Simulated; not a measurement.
# Magnetic order in a calculation of FeBiO₃

FeBiO₃ in the trigonal space group R3̄m. Collinear spins, r²SCAN+U. Arrows show the moments; their direction in space is only a way to draw them. Other atoms are drawn small. Thin lines mark a cell that repeats in the calculation.

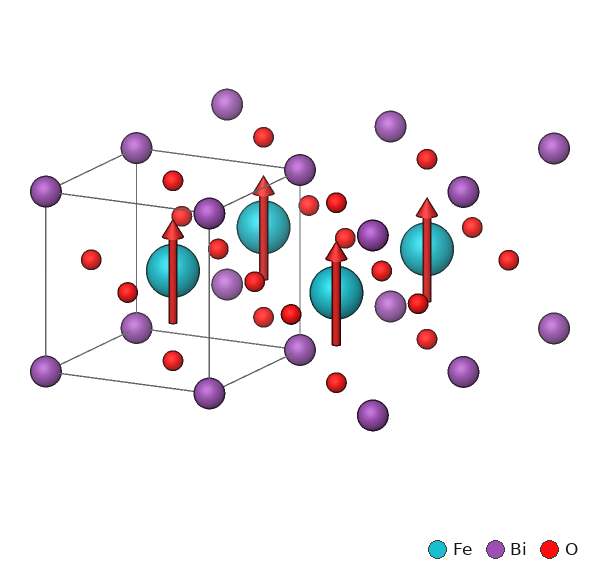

The Fe atoms carry 4.01 μB each, as the program attributes them to the atoms. Weaker moments, up to 0.20 μB on O, have no arrow. The cell that ran holds one such atom, so the moments of all Fe atoms are parallel by construction. Whether this order is the lowest in energy takes runs of other orders to tell.

Run time: 17 s on 4 threads of Arm Neoverse V1, shared host (SCF, r2SCAN+U, spin-polarised, FeBiO3, 5 atoms, k-mesh 8×8×8, cutoff 500 eV).
